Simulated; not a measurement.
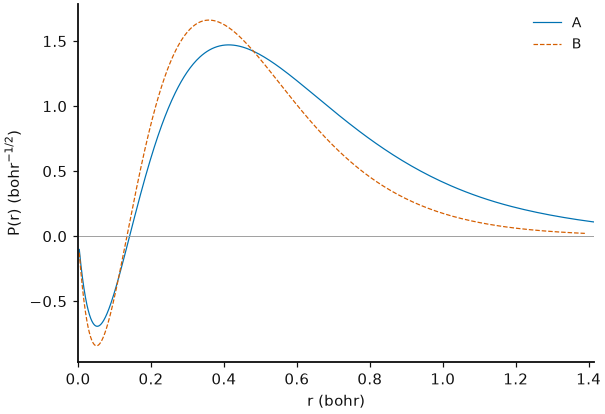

Two charge states of phosphorus were computed: P²⁺ in [He] 2s1 2p6 3s2 3p2 (high spin); P¹³⁺ in 1s1 2s1 (high spin). All numbers are computed, not measured: scalar-relativistic Kohn-Sham, r2SCAN, spin-polarised, spherical densities, finite nucleus (the in-house radial solver).

The plot shows P(r) = r R(r) of the 2s up orbital in both runs (large components where relativistic).

> Assign A and B.

A is P²⁺ in [He] 2s1 2p6 3s2 3p2 (high spin) (⟨r⟩ = 0.505 bohr, eigenvalue −223.8 eV); B is P¹³⁺ in 1s1 2s1 (high spin) (⟨r⟩ = 0.414 bohr, eigenvalue −672.2 eV). Fewer electrons screen less, so the orbital shrinks.

Of two timed runs behind this, the shorter needed 0.04 s of wall time and the longer 0.12 s, on one thread (processor not recorded).
